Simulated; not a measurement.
# WF (sextet): trial inputs and their diagnosis

2 inputs are run for WF (sextet) as typed; the log has to tell whether the result can be used and what must change.

Program: an electronic-structure code, Gaussian basis. Level of theory: the settings change from run to run. These are calculated values, not measurements.

23 further runs of the same task are left out: 5 for a known fault of the program, 8 that didn't finish, 10 set aside as unsound or not needed.

**1. What is computed**

The geometry is a PBE0/def2-TZVP stationary point (not a proven minimum) of the parent state, kept for this charge and spin. No spin-orbit coupling is included. Elements past krypton take def2 core potentials.

2 atoms, charge 0, spin multiplicity 6.

Atoms are counted from 1 here; the program's logs count them from 0.

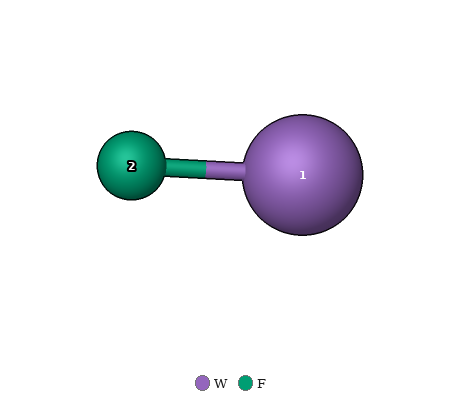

The structure; tungsten purple, fluorine teal; atoms are numbered from 1 in the order of the file.

Coordinates:

| atom | x (Å) | y (Å) | z (Å) |
| --- | --- | --- | --- |
| W1 | 0.00000 | 0.00000 | 0.00000 |
| F2 | 0.00000 | 0.00000 | 1.83824 |

**2. Attempt 1**

File in.yaml:

```yaml
crystal:
  periodic: [false, false, false]
  atoms:
    - {symbol: W, position_ang: [0.000000, 0.000000, 0.000000]}
    - {symbol: F, position_ang: [0.000000, 0.000000, 1.838237]}
basis:
  gaussian: {orbitals: def2-SVP}
magnetization: {spin_polarized: false, initial_magnetization: 5}
correlation: {method: dmrg, electrons: valence}
```

Run with:

```
> dft run in.yaml --threads 1 --pin off --events-out ev --progress --plain --max-ram 2393MiB
```

The log of the run:

```text
Error: YAML parse error: error: line 9 column 23: unknown variant `dmrg`, expected one of mp2, rpa, ccsd, ccsd_t, bccd, bccd_t, ccsdt, ccsdt_q, ccsdt_q_b, ccsdtq, fci, sc_nevpt2, fic_nevpt4_sd, fic_mrcisd_q, fic_mrcisd_q_relaxed
 --> <input>:9:23
  |
7 |   gaussian: {orbitals: def2-SVP}
8 | magnetization: {spin_polarized: false, initial_magnetization: 5}
9 | correlation: {method: dmrg, electrons: valence}
  |                       ^ unknown variant `dmrg`, expected one of mp2, rpa, ccsd, ccsd_t, bccd, bccd_t, ccsdt, ccsdt_q, ccsdt_q_b, ccsdtq, fci, sc_nevpt2, fic_nevpt4_sd, fic_mrcisd_q, fic_mrcisd_q_relaxed
```

Run time: 0.03 s. Hardware: 1 thread of Arm Neoverse V2, shared host.

Diagnosis: The run was refused. The method's name isn't one that the program knows. To mend it, name one from the list in the message.

**3. Attempt 2**

File in.yaml:

```yaml
crystal:
  periodic: [false, false, false]
  atoms:
    - {symbol: W, position_ang: [0.000000, 0.000000, 0.000000]}
    - {symbol: F, position_ang: [0.000000, 0.000000, 1.838237]}
basis:
  gaussian: {orbitals: def2-SVP}
magnetization: {spin_polarized: false, initial_magnetization: 5}
hamiltonian: {xc: {name: PBE0}}
correlation: {method: ccsd_t, frozen_orbitals: {W: 0}}
accuracy: high
output: {forces: true}
```

The command is unchanged.

The log of the run:

```text
Functional definition: PBE0
  name "PBE0"
  cite "Adamo & Barone, J. Chem. Phys. 110, 6158 (1999) doi:10.1063/1.478522"
  cite "Perdew, Burke & Ernzerhof, Phys. Rev. Lett. 77, 3865 (1996) doi:10.1103/PhysRevLett.77.3865"
  parent pbe
  parameter a = 0.25
  parameter kappa = 0.804
  parameter beta = 0.06672455060314922
  exchange = (1 - a)*pbe_x(kappa = kappa, mu = beta*pi^2/3) + a*exact_x
  correlation = pbe_c(beta = beta)
Error: "frozen_orbitals" has no count for F
```

Run time: 0.06 s. Hardware: 1 thread of Arm Neoverse V2, shared host.

Diagnosis: The run was refused. The frozen-orbital counts are incomplete or too large. Fix: leave frozen_orbitals out, or give each element a count that its core has.

**4. How the runs ended**

| attempt | level | ended | cause | time |
| --- | --- | --- | --- | --- |
| 1 | 'dmrg'/def2-SVP | refused | the method's name isn't one that the program knows | 0.03 s |
| 2 | CCSD(T)/def2-SVP | refused | the frozen-orbital counts are incomplete or too large | 0.06 s |

2 refused.
